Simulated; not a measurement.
# C3H3CuN4: geometry relaxation (part 1 of 2)

System: C3H3CuN4, multiplicity 3.
Method: UKS r2SCAN-D4/def2-SVPD.

The geometry: r2SCAN-D4/def2-SVPD start. Figures and captions count atoms from 1; the log counts them from 0 in places.

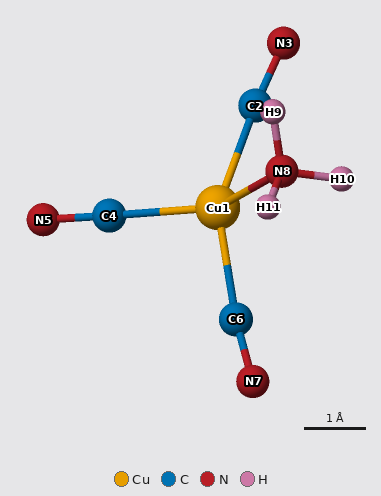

Fig. 1: The input geometry (ball-and-stick view, seen at a tilt; atoms are numbered from 1 in the order of the input). Sticks mark near contacts. Bond lengths as drawn: Cu–N 2.16 Å, C–Cu 1.95 to 1.96 Å, C–N 1.17 Å and H–N 1.02 Å.

The input
```yaml
crystal:
  periodic: [false, false, false]
  atoms:
    - {symbol: Cu, position_ang: [-0.004166, 0.560775, -0.237276]}
    - {symbol: C, position_ang: [1.889591, 0.304697, -0.672037]}
    - {symbol: N, position_ang: [2.993478, -0.031233, -0.877674]}
    - {symbol: C, position_ang: [0.007209, 2.393306, 0.425011]}
    - {symbol: N, position_ang: [0.012850, 3.480757, 0.859776]}
    - {symbol: C, position_ang: [-1.910232, 0.309019, -0.614937]}
    - {symbol: N, position_ang: [-3.020773, -0.024792, -0.785334]}
    - {symbol: N, position_ang: [0.005544, -1.494251, 0.423659]}
    - {symbol: H, position_ang: [0.834221, -1.712627, 0.972170]}
    - {symbol: H, position_ang: [0.034450, -2.052471, -0.426399]}
    - {symbol: H, position_ang: [-0.842192, -1.733180, 0.933021]}
basis:
  gaussian: {orbitals: def2-SVPD}
magnetization: {spin_polarized: true, initial_magnetization: 2}
hamiltonian: {xc: r2scan, dispersion: d4}
scf: {lower_state_search: "off"}
output: {orbitals: {seedname: orbitals}}
relax: {f_tol: 0.02, max_steps: 100}
```

Run as:
```bash
dft run in.yaml --threads 4 --pin off --events-out ev --progress --plain --max-ram 4787MiB
```

The program's output
```
Functional definition: r2SCAN
  name "r2SCAN"
  cite "Furness, Kaplan, Ning, Perdew & Sun, J. Phys. Chem. Lett. 11, 8208 (2020) doi:10.1021/acs.jpclett.0c02405"
  cite "Furness, Kaplan, Ning, Perdew & Sun, J. Phys. Chem. Lett. 11, 9248 (2020) doi:10.1021/acs.jpclett.0c03077"
  parent r2scan
  parameter k0 = 0.174
  parameter k1 = 0.065
  parameter a1 = 4.9479
  exchange = r2scan_x(k0 = k0, k1 = k1, a1 = a1)
  correlation = r2scan_c
these checks for a lower state are left out or cut short: stability, starts, cluster_reference, orbital_swaps, neighbouring_geometries, increment
1799 factors; their error is unknown
mean field evaluation 1: about -53711.8825 eV, gradient 8.3e1 eV
mean field evaluation 2: about -53508.0183 eV, gradient 2.2e2 eV
mean field evaluation 4: about -53729.8737 eV, gradient 4.4e1 eV
mean field evaluation 8: about -53738.3841 eV, gradient 3.2e0 eV
mean field evaluation 16: about -53738.3500 eV, gradient 1.9e-1 eV
mean field evaluation 32: about -53738.3502 eV, gradient 7.7e-4 eV
mean field -53738.35016026 eV, -1974.8479432277 hartree, gradient 4.2e-6 eV, S^2 2.006514; 0 other end points of the search recorded, 0 dependent functions left out
the calculation of the forces begins
reference -53738.35019104 eV, -1974.8479443587 hartree; 40, 38 occupied and 158, 160 virtual orbitals, 1799 factors
relax step   1: F+E_penalty+E_count = -53738.42744024 eV  Δ(F+E_penalty+E_count) = +0.000e0 eV  max|allowed force component| = 1.546e0 eV/Å  Δτ_max = 0.0000 Å  (55 SCF iters, accepted)
these checks for a lower state are left out or cut short: stability, starts, cluster_reference, orbital_swaps, neighbouring_geometries, increment
1799 factors; their error is unknown
mean field -53738.53727016 eV, -1974.8548193896 hartree, gradient 2.5e-6 eV, S^2 2.006467; 0 other end points of the search recorded, 0 dependent functions left out
the calculation of the forces begins
reference -53738.53730042 eV, -1974.8548205016 hartree; 40, 38 occupied and 158, 160 virtual orbitals, 1799 factors
relax step   2: F+E_penalty+E_count = -53738.61447504 eV  Δ(F+E_penalty+E_count) = -1.870e-1 eV  max|allowed force component| = 5.846e-1 eV/Å  Δτ_max = 0.1373 Å  (41 SCF iters, accepted)
these checks for a lower state are left out or cut short: stability, starts, cluster_reference, orbital_swaps, neighbouring_geometries, increment
1799 factors; their error is unknown
mean field -53738.67415477 eV, -1974.8598498061 hartree, gradient 2.2e-6 eV, S^2 2.006744; 0 other end points of the search recorded, 0 dependent functions left out
the calculation of the forces begins
reference -53738.67418570 eV, -1974.8598509430 hartree; 40, 38 occupied and 158, 160 virtual orbitals, 1799 factors
relax step   3: F+E_penalty+E_count = -53738.75215487 eV  Δ(F+E_penalty+E_count) = -1.377e-1 eV  max|allowed force component| = 7.365e-1 eV/Å  Δτ_max = 0.1941 Å  (42 SCF iters, accepted)
these checks for a lower state are left out or cut short: stability, starts, cluster_reference, orbital_swaps, neighbouring_geometries, increment
1799 factors; their error is unknown
mean field evaluation 64: about -53738.7242 eV, gradient 2.4e-6 eV
mean field -53738.72420328 eV, -1974.8616890550 hartree, gradient 4.8e-6 eV, S^2 2.006898; 0 other end points of the search recorded, 0 dependent functions left out
the calculation of the forces begins
reference -53738.72423486 eV, -1974.8616902157 hartree; 40, 38 occupied and 158, 160 virtual orbitals, 1799 factors
relax step   4: F+E_penalty+E_count = -53738.80278037 eV  Δ(F+E_penalty+E_count) = -5.063e-2 eV  max|allowed force component| = 5.944e-1 eV/Å  Δτ_max = 0.1913 Å  (37 SCF iters, accepted)
these checks for a lower state are left out or cut short: stability, starts, cluster_reference, orbital_swaps, neighbouring_geometries, increment
1799 factors; their error is unknown
mean field -53738.75576026 eV, -1974.8628487527 hartree, gradient 3.1e-6 eV, S^2 2.006257; 0 other end points of the search recorded, 0 dependent functions left out
the calculation of the forces begins
reference -53738.75579246 eV, -1974.8628499359 hartree; 40, 38 occupied and 158, 160 virtual orbitals, 1799 factors
relax step   5: F+E_penalty+E_count = -53738.83431106 eV  Δ(F+E_penalty+E_count) = -3.153e-2 eV  max|allowed force component| = 5.343e-1 eV/Å  Δτ_max = 0.2000 Å  (36 SCF iters, accepted)
these checks for a lower state are left out or cut short: stability, starts, cluster_reference, orbital_swaps, neighbouring_geometries, increment
1799 factors; their error is unknown
mean field -53738.76444784 eV, -1974.8631680152 hartree, gradient 3.6e-6 eV, S^2 2.006417; 0 other end points of the search recorded, 0 dependent functions left out
the calculation of the forces begins
reference -53738.76448026 eV, -1974.8631692068 hartree; 40, 38 occupied and 158, 160 virtual orbitals, 1799 factors
relax step   6: F+E_penalty+E_count = -53738.84293087 eV  Δ(F+E_penalty+E_count) = -8.620e-3 eV  max|allowed force component| = 1.717e-1 eV/Å  Δτ_max = 0.1329 Å  (37 SCF iters, accepted)
these checks for a lower state are left out or cut short: stability, starts, cluster_reference, orbital_swaps, neighbouring_geometries, increment
1799 factors; their error is unknown
mean field -53738.77101571 eV, -1974.8634093802 hartree, gradient 3.8e-6 eV, S^2 2.006123; 0 other end points of the search recorded, 0 dependent functions left out
the calculation of the forces begins
reference -53738.77104861 eV, -1974.8634105890 hartree; 40, 38 occupied and 158, 160 virtual orbitals, 1799 factors
relax step   7: F+E_penalty+E_count = -53738.84976833 eV  Δ(F+E_penalty+E_count) = -6.837e-3 eV  max|allowed force component| = 1.581e-1 eV/Å  Δτ_max = 0.1135 Å  (36 SCF iters, accepted)
these checks for a lower state are left out or cut short: stability, starts, cluster_reference, orbital_swaps, neighbouring_geometries, increment
1799 factors; their error is unknown
mean field evaluation 96: about -53738.7760 eV, gradient 8.9e-6 eV
mean field -53738.77598843 eV, -1974.8635921242 hartree, gradient 8.9e-6 eV, S^2 2.006192; 0 other end points of the search recorded, 0 dependent functions left out
the calculation of the forces begins
reference -53738.77602153 eV, -1974.8635933404 hartree; 40, 38 occupied and 158, 160 virtual orbitals, 1799 factors
relax step   8: F+E_penalty+E_count = -53738.85476044 eV  Δ(F+E_penalty+E_count) = -4.992e-3 eV  max|allowed force component| = 5.119e-2 eV/Å  Δτ_max = 0.0386 Å  (30 SCF iters, accepted)
these checks for a lower state are left out or cut short: stability, starts, cluster_reference, orbital_swaps, neighbouring_geometries, increment
1799 factors; their error is unknown
mean field -53738.77610879 eV, -1974.8635965473 hartree, gradient 2.8e-6 eV, S^2 2.006197; 0 other end points of the search recorded, 0 dependent functions left out
the calculation of the forces begins
reference -53738.77614193 eV, -1974.8635977653 hartree; 40, 38 occupied and 158, 160 virtual orbitals, 1799 factors
relax step   9: F+E_penalty+E_count = -53738.85490941 eV  Δ(F+E_penalty+E_count) = -1.490e-4 eV  max|allowed force component| = 2.039e-2 eV/Å  Δτ_max = 0.0109 Å  (31 SCF iters, accepted)
these checks for a lower state are left out or cut short: stability, starts, cluster_reference, orbital_swaps, neighbouring_geometries, increment
1799 factors; their error is unknown
mean field -53738.77617077 eV, -1974.8635988249 hartree, gradient 2.5e-6 eV, S^2 2.006190; 0 other end points of the search recorded, 0 dependent functions left out
the calculation of the forces begins
reference -53738.77620391 eV, -1974.8636000430 hartree; 40, 38 occupied and 158, 160 virtual orbitals, 1799 factors
relax step  10: F+E_penalty+E_count = -53738.85496153 eV  Δ(F+E_penalty+E_count) = -5.213e-5 eV  max|allowed force component| = 2.579e-3 eV/Å  Δτ_max = 0.0067 Å  (32 SCF iters, accepted)
```

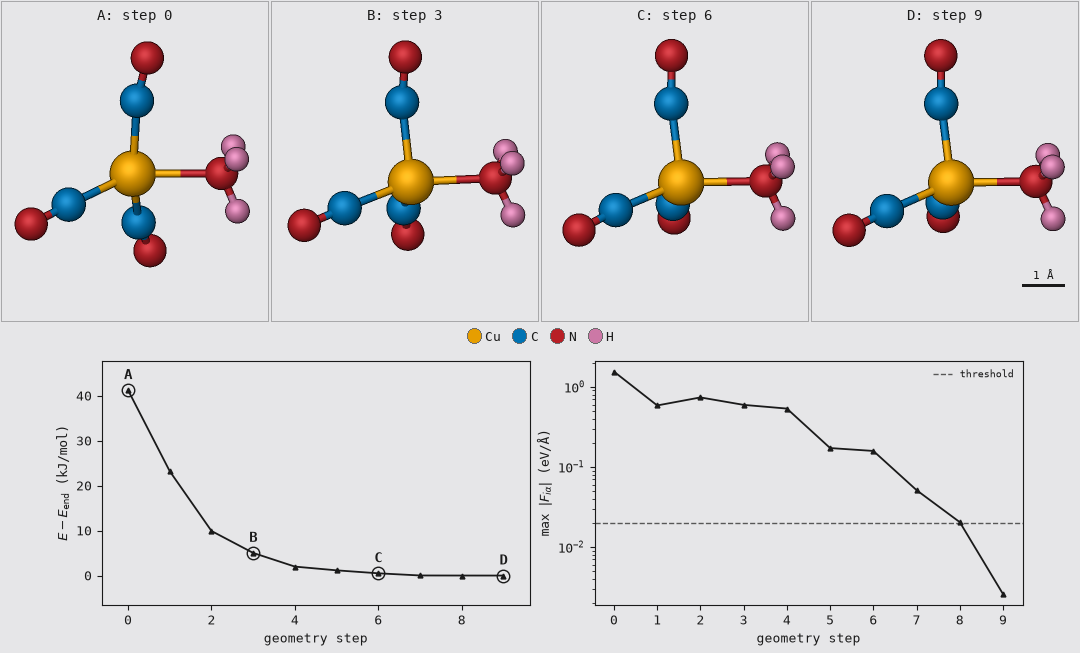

Fig. 2: Frames of the relaxation (ball-and-stick view, seen at a tilt) above the curves, on which the letters mark them (the first geometry is step 0 here and step 1 in the log).

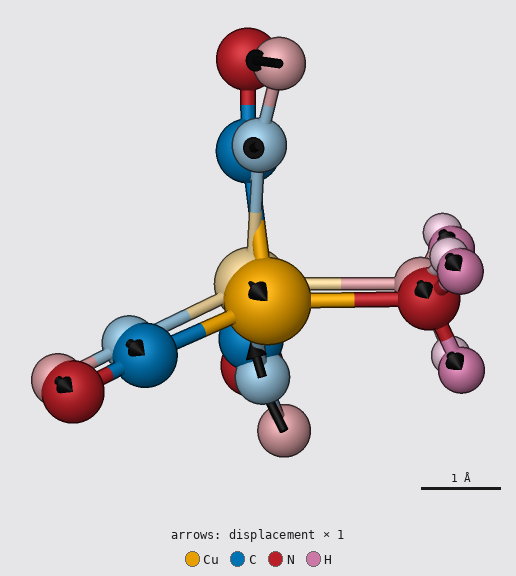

Fig. 3: Start (faint) and end (solid) with the displacements as black arrows, at true length (ball-and-stick view, seen at a tilt). The two geometries are laid on each other by the best rigid fit. Over 9 geometry steps the energy falls by 41.2 kJ/mol. The largest force component goes from 1.5 to 0.0026 eV/Å. The largest move after the best rigid fit is that of N7, 0.96 Å. Largest moves by element: N 0.96 Å, C 0.51 Å, Cu 0.41 Å, H 0.35 Å. Among the contacts that change: Cu1–N8 2.159 → 2.055 Å, Cu1–C4 1.949 → 1.895 Å, Cu1–C2 1.960 → 1.934 Å. Among the angles that change: C2–Cu1–C6 151.7° → 105.8°, C2–Cu1–N8 86.5° → 96.4°, C4–Cu1–N8 142.3° → 146.0°. (Atoms are counted from 1 in the order of the input.)

```
Total energy: -53738.85499468 eV, -1974.8664955503 hartree
Atom 0 at     0.002490     0.466032     0.162640 Å, force    -0.000078     0.002579    -0.002219 eV/Å
Atom 1 at     1.528849     0.351508    -1.019190 Å, force     0.000183    -0.000247     0.000182 eV/Å
Atom 2 at     2.489078     0.160037    -1.660868 Å, force    -0.000262     0.000523    -0.000571 eV/Å
Atom 3 at     0.010498     2.270771     0.739440 Å, force    -0.000106    -0.001350    -0.000471 eV/Å
Atom 4 at     0.016595     3.361474     1.171387 Å, force     0.000020     0.000729     0.001270 eV/Å
Atom 5 at    -1.555796     0.350656    -0.976629 Å, force    -0.000237    -0.000300     0.000021 eV/Å
Atom 6 at    -2.533982     0.159044    -1.590539 Å, force     0.000409     0.000613    -0.000662 eV/Å
Atom 7 at     0.009763    -1.506219     0.738188 Å, force     0.000222     0.000393     0.001515 eV/Å
Atom 8 at     0.833159    -1.768663     1.280870 Å, force    -0.000758    -0.000581     0.000027 eV/Å
Atom 9 at     0.018645    -2.068729    -0.113856 Å, force    -0.000227    -0.001803     0.000278 eV/Å
Atom 10 at    -0.819320    -1.775911     1.268538 Å, force     0.000835    -0.000557     0.000628 eV/Å
Dipole moment:     0.012236    -1.490729     0.893211 e Å
Checks for a lower state left out: stability, starts, cluster_reference, orbital_swaps, neighbouring_geometries, increment
```

Timing: the r2SCAN-D4/def2-SVPD relaxation behind this (11 atoms in its input) took 1.7 min (wall time) on 4 threads of Arm Neoverse V2. The host was shared, so the time is rough. The program was a development build.
